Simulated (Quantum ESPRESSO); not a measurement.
# Zone-centre vibrations of SnS₂

SnS₂ in the hexagonal space group P6₃mc; a = 3.710 Å and c = 13.314 Å. The modes were computed with PBE in Quantum ESPRESSO (a plane-wave cutoff of 980 eV and 6 × 6 × 2 k-points), at the computed lattice constants. Each line is drawn with a width of 12 cm⁻¹, chosen for the plot; the lines are those of transverse modes, and the longitudinal ones of polar modes lie higher.

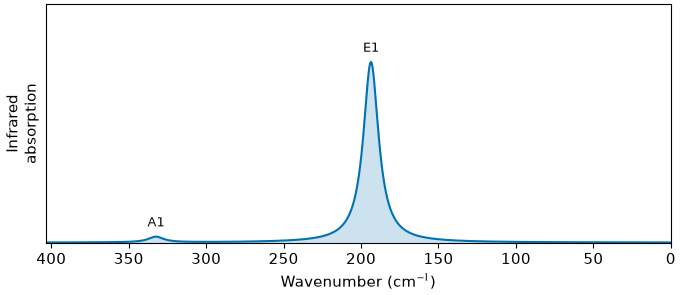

The primitive cell has six atoms, so there are 15 optical modes at the zone centre; they fall on ten frequencies. The strongest infrared line is the E1 one at 193.6 cm⁻¹.

| frequency (cm⁻¹) | modes | infrared (strongest = 100) |
| --- | --- | --- |
| 9.0 | 2 | 0 |
| 17.5 | 1 | 0 |
| 186.7 | 2 | 0 |
| 187.7 | 2 | 0 |
| 193.6 | 2 | 100 |
| 194.5 | 2 | 0 |
| 293.9 | 1 | 0 |
| 294.5 | 1 | 0 |
| 332.4 | 1 | 3.1 |
| 342.1 | 1 | 0 |

This is not the usual form of SnS₂, which has the space group P3̄m1. Its layers are held together partly by dispersion forces, which PBE leaves out, so spacings and soft modes between them are uncertain.

Measured cost of this study's runs, whether or not they are used above (PBE, SnS2, 6 atoms, k-mesh 6×6×2, cutoff 72 Ry), on shared hosts:

| program | run | hardware | wall time |
| --- | --- | --- | --- |
| Quantum ESPRESSO's pw.x | SCF | 4 MPI ranks of Arm Neoverse V2 | 30 s |
| Quantum ESPRESSO's ph.x | phonons by linear response | 4 MPI ranks of Arm Neoverse V2 | 28 min |
| Quantum ESPRESSO's dynmat.x | zone-centre modes, IR and Raman | 1 thread of Arm Neoverse V2 | 0.46 s |

Each time is that of one step. Some steps read the files of earlier runs, which need not all be listed here.

[This study's Quantum ESPRESSO runs used version 7.5.]
